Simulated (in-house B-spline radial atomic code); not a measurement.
# Ni¹⁷⁺: ionisation energy by several methods

How far do functionals differ on the ionisation energy of Ni¹⁷⁺? Each run solves Ni¹⁷⁺ and then the next ion ([He] 2s2 2p6).

Method: Dirac-Coulomb, several functionals; spherical all-electron atom at the radial basis limit. Code: in-house B-spline radial atomic code version 1.

## 1. The system

```
element       : nickel (Z = 28)
charge        : +17
electrons     : 11
configuration : [Ne] 3s1
nucleus       : Fermi, rms radius 3.776 fm
```

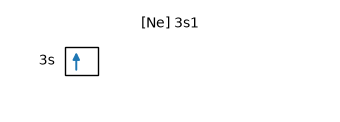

The shells outside the core, filled by Hund's rule for the drawing.

The boxes only draw the filling; these runs are spin-restricted and spherical.

## 2. exchange-only LDA

The run's settings:

```ini
Z = 28
electrons = 11.0
configuration = [Ne] 3s1
hamiltonian = dirac
method = lda,
spin_polarised = False
nucleus = fermi
rms_radius = 3.7757
mass_number = 58
atomic_mass = 57.93534165
speed_of_light = 137.035999084
```

The program writes no log. Results of the run, from its result record (rounded, main fields):

```text
{
  "status": "converged",
  "scf [iteration, energy, orbital gradient]": [
    [1, -1354.80471149, 2.39],
    [2, -1368.26381249, 0.443],
    [3, -1368.63200116, 0.184],
    [4, -1368.69643372, 0.0759],
    [5, -1368.70931589, 0.0132],
    [6, -1368.70973841, 1.24e-05],
    [7, -1368.70973841, 2.01e-07]
  ],
  "energy [hartree]": {"total": -1368.70973841, "kinetic": 1393.60790969, "nuclear": -3000.69951692, "coulomb": 279.985990413, "xc": -41.6041215982},
  "breit [hartree]": {"gaunt": 0.6127931, "retardation": -0.05126828, "frequency_dependence": -0.001628377},
  "qed [hartree]": {"self_energy": 0.4388862, "uehling": -0.03877273, "wichmann_kroll": 0.000272747},
  "recoil [hartree]": 0.01038592,
  "total_with_corrections [hartree]": -1367.73906986,
  "orbitals [hartree, bohr; first row names the columns]": [
    ["name", "occ", "eps", "<r>", "<r^2>", "<1/r>", "r_max", "density_at_nucleus", "small_component", "breit_shift", "self_energy", "hyperfine_A/g_I (MHz)"],
    ["1s1/2", 2.0, -323.99049, 0.054146, 0.0039425, 28.056, 0.03545, 8663.3, 0.010157, 0.38079, 0.19479, 5703200.0],
    ["2s1/2", 2.0, -57.704247, 0.24144, 0.06863, 6.1796, 0.20353, 858.5, 0.0019599, 0.03629, 0.020591, 559900.0],
    ["2p1/2", 2.0, -53.376849, 0.2093, 0.053602, 6.1325, 0.16147, 5.6214, 0.0019424, 0.05725, -0.00042879, 169650.0],
    ["2p3/2", 4.0, -52.713274, 0.21236, 0.055043, 6.0073, 0.16406, "-", 0.0019135, 0.041639, 0.0010371, 31560.0],
    ["3s1/2", 1.0, -21.595526, 0.60928, 0.42176, 2.4018, 0.5722, 196.21, 0.00066983, 0.0078276, 0.0048303, 127810.0]
  ],
  "sum_r [bohr^k]": {"-1": 107.168, "1": 2.4685, "2": 0.8942847},
  "density_at_nucleus [bohr^-3]": 19251.01,
  "radius_at_0.001 [bohr]": 1.335,
  "radius_enclosing [bohr]": {"0.5": 0.1869, "0.9": 0.4312, "0.99": 0.8645},
  "slater [hartree]": {
    "F0(2p1/2,2p1/2)": 4.3582,
    "F0(2p1/2,2p3/2)": 4.3256,
    "G2(2p1/2,2p3/2)": 2.0316,
    "F0(2p1/2,3s1/2)": 1.9349,
    "G1(2p1/2,3s1/2)": 0.19661,
    "F0(2p3/2,2p3/2)": 4.2939,
    "F2(2p3/2,2p3/2)": 2.0336,
    "F0(2p3/2,3s1/2)": 1.9307,
    "G1(2p3/2,3s1/2)": 0.19596,
    "F0(3s1/2,3s1/2)": 1.4724
  },
  "ionisation_energy [hartree]": 22.2191553,
  "ionisation_energy_with_corrections [hartree]": 22.2087675
}
```

It took 0.42 s on 1 thread, shared host.

The run also solves the next ion with the same method; the record keeps the difference, ionisation_energy. radius_at_0.001 is where the density falls to 0.001 electrons per bohr³.

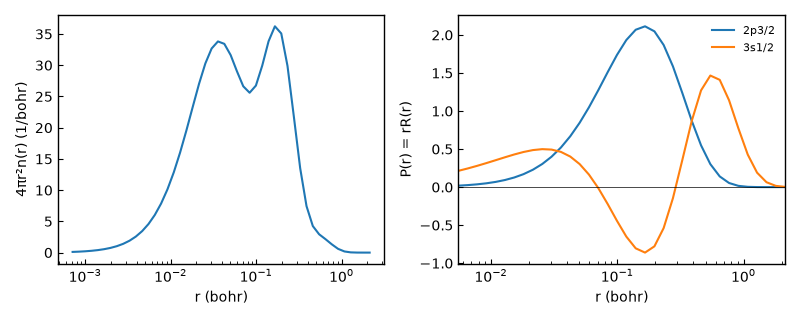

Radial density (left) and the radial functions of 2p3/2, 3s1/2 (right).

On the record's full grid the radial density has clear maxima near r = 0.036, 0.17 bohr.

## 3. PW91

Changes to the settings of step 2:

```diff
@@ -4,3 +4,3 @@
 hamiltonian = dirac
-method = lda,
+method = pw91,pw91
 spin_polarised = False
```

Results of the run:

```text
{
  "status": "converged",
  "scf [iteration, energy, orbital gradient]": [
    [1, -1358.66996724, 2.39],
    [2, -1372.33784407, 0.429],
    [3, -1372.6941976, 0.178],
    [4, -1372.75703662, 0.0738],
    [5, -1372.76972931, 0.0127],
    [6, -1372.7701311, 1.1e-05],
    [7, -1372.7701311, 2.3e-07]
  ],
  "energy [hartree]": {"total": -1372.7701311, "kinetic": 1397.34516469, "nuclear": -3004.70431071, "coulomb": 280.309178833, "xc": -45.7201639101},
  "breit [hartree]": {"gaunt": 0.6149493, "retardation": -0.05136355, "frequency_dependence": -0.001635511},
  "qed [hartree]": {"self_energy": 0.4409107, "uehling": -0.03895493, "wichmann_kroll": 0.0002739885},
  "recoil [hartree]": 0.01042221,
  "total_with_corrections [hartree]": -1371.79552891,
  "orbitals [hartree, bohr; first row names the columns]": [
    ["name", "occ", "eps", "<r>"],
    ["1s1/2", 2.0, -324.83243, 0.054058],
    ["2s1/2", 2.0, -57.926348, 0.24098],
    ["2p1/2", 2.0, -53.546512, 0.20909],
    ["2p3/2", 4.0, -52.881143, 0.21215],
    ["3s1/2", 1.0, -21.680179, 0.60893]
  ],
  "sum_r [bohr^k]": {"-1": 107.3111, "1": 2.465786, "2": 0.8925834},
  "ionisation_energy [hartree]": 22.3409066,
  "ionisation_energy_with_corrections [hartree]": 22.3304602
}
```

Run time: 0.79 s. Hardware: 1 thread, shared host.

## 4. All methods side by side

| method | rung | total energy (hartree) | ΔSCF (eV) | with Breit, QED, recoil (eV) | −ε highest (eV) | corrected ΔSCF less tabulated (eV) |
| --- | --- | --- | --- | --- | --- | --- |
| exchange-only LDA | LDA | -1368.7097 | 604.61 | 604.33 | 587.64 (3s1/2) | -2.69 |
| PW91 | GGA | -1372.7701 | 607.93 | 607.64 | 589.95 (3s1/2) | +0.62 |

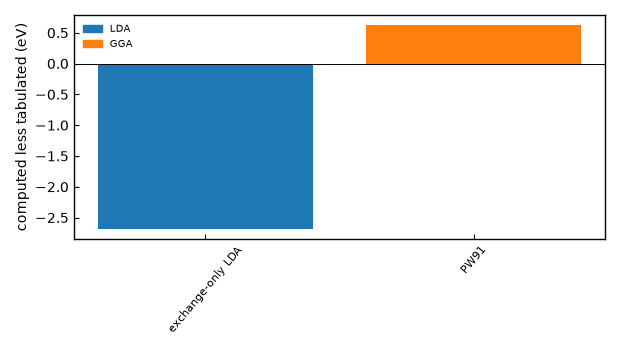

Error of each method against the tabulated value; one colour a rung.

**Reading.** The tabulated ionisation energy is 607.02 ± 0.019 eV (semi-empirical; NIST Atomic Spectra Database). PW91 comes nearest (+0.62 eV) and exchange-only LDA is farthest (-2.69 eV, 0.44 %). Open shells are averaged (over orientations, and over spins where the run is restricted), while tables refer to the lowest levels.

Members of this set that are not shown: 2 used exact exchange with fractional occupations of an open shell, which is unsound here.

What each method cost (CPU seconds, one thread, shared host; runs marked * also made radial tables):

| method | CPU time | miss (eV) |
| --- | --- | --- |
| exchange-only LDA* | 0.42 s | -2.69 |
| PW91 | 0.79 s | +0.62 |
